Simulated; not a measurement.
# Run report: Rb$_{2}$H$_{3}$ (charge +1), single-point calculation

- system: Rb$_{2}$H$_{3}$, charge +1
- method: RKS revPBE0/def2-TZVP

The geometry comes from this level: r2SCAN-D4/def2-TZVP. Figures and captions count atoms from 1; the log counts them from 0 in places.

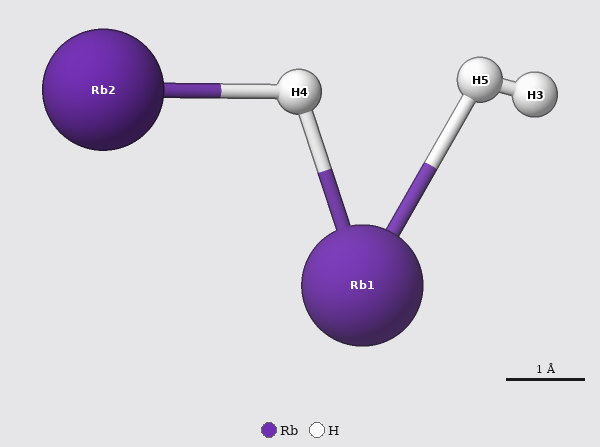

**Figure 1.** The structure (ball-and-stick view, seen at a tilt; atoms are numbered from 1 in the order of the input). Sticks mark near contacts. Bond lengths as drawn: H–H 0.75 Å and H–Rb 2.62 to 3.10 Å.

Input:
```yaml
crystal:
  periodic: [false, false, false]
  atoms:
    - {symbol: Rb, position_ang: [0.683270, -1.535341, -1.150816]}
    - {symbol: Rb, position_ang: [-3.123577, 0.399460, -1.290275]}
    - {symbol: H, position_ang: [1.967109, 0.299865, 1.386776]}
    - {symbol: H, position_ang: [-0.796893, 0.378691, -0.094195]}
    - {symbol: H, position_ang: [1.270091, 0.457315, 1.148510]}
basis:
  gaussian: {orbitals: def2-TZVP, final_grid: {core_spheres: 5, valence_spheres: 4, degree: 11}, nuclear_model: gaussian}
total_charge: 1
hamiltonian: {xc: {name: revPBE0}}
scf: {omitted_lower_state_checks: [starts]}
output: {forces: true}
```

Run as:
```bash
dft run in.yaml --threads 4 --pin off --events-out ev --progress --plain --max-ram 3916MiB
```

The program's output:
```
Functional definition: revPBE0
  name "revPBE0"
  cite "Zhang & Yang, Phys. Rev. Lett. 80, 890 (1998) doi:10.1103/PhysRevLett.80.890"
  cite "Adamo & Barone, J. Chem. Phys. 110, 6158 (1999) doi:10.1063/1.478522"
  cite "Perdew, Burke & Ernzerhof, Phys. Rev. Lett. 77, 3865 (1996) doi:10.1103/PhysRevLett.77.3865"
  parameter a = 0.25
  parameter kappa = 1.245
  parameter beta = 0.06672455060314922
  exchange = (1 - a)*pbe_x(kappa = kappa, mu = beta*pi^2/3) + a*exact_x
  correlation = pbe_c(beta = beta)
these checks for a lower state are left out or cut short: starts
830 factors; integrals over basis functions are off by at most 5.7e-4 eV
mean field evaluation 1: about -1353.6329 eV, gradient 2.3e1 eV
mean field evaluation 2: about -1351.8046 eV, gradient 2.4e1 eV
mean field evaluation 4: about -1356.2113 eV, gradient 8.0e-1 eV
mean field evaluation 8: about -1356.2165 eV, gradient 4.2e-3 eV
mean field -1356.21654938 eV, -49.8400389132 hartree, gradient 8.0e-5 eV, S^2 0.000000; 0 other end points of the search recorded, 0 dependent functions left out
the calculation of the forces begins
reference -1356.21660404 eV, -49.8400409220 hartree; 10, 10 occupied and 74, 74 virtual orbitals, 830 factors
Total energy: -1356.21660404 eV, -49.8400409220 hartree
Atom 0 at     0.683270    -1.535341    -1.150816 Å, force     0.307347     0.024906     0.183562 eV/Å
Atom 1 at    -3.123577     0.399460    -1.290275 Å, force    -0.175987     0.279780     0.175436 eV/Å
Atom 2 at     1.967109     0.299865     1.386776 Å, force    -0.053093    -0.007739    -0.033337 eV/Å
Atom 3 at    -0.796893     0.378691    -0.094195 Å, force    -0.171562    -0.323596    -0.399045 eV/Å
Atom 4 at     1.270091     0.457315     1.148510 Å, force     0.093295     0.026648     0.073384 eV/Å
Dipole moment:    -0.367667    -0.654274    -0.820062 e Å
Checks for a lower state left out: starts
```

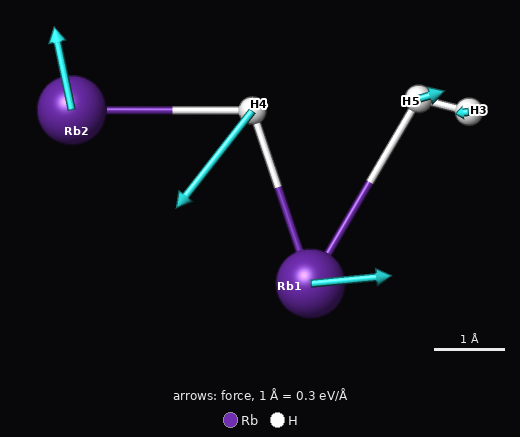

**Figure 2.** Forces on the atoms as teal arrows (ball-and-stick view, seen on its broad side; atoms are numbered from 1 in the order of the input). The largest act on H4 (0.54 eV/Å); Rb2 (0.37 eV/Å); Rb1 (0.36 eV/Å). The geometry is not a stationary point of this energy.

Summary:

- outcome: converged
- total energy: −1356.2166 eV
- SCF solution under orbital rotations: stable
- largest force (length of the vector): 0.542 eV/Å
- hardware: 4 threads of Arm Neoverse V1, 95 GiB of memory available, shared host
- peak memory: 0.24 GiB

The run behind this (5 atoms in its input) took 0.45 s of wall time on 4 threads of Arm Neoverse V1. The machine was shared, so the time is rough. The program was a development build.
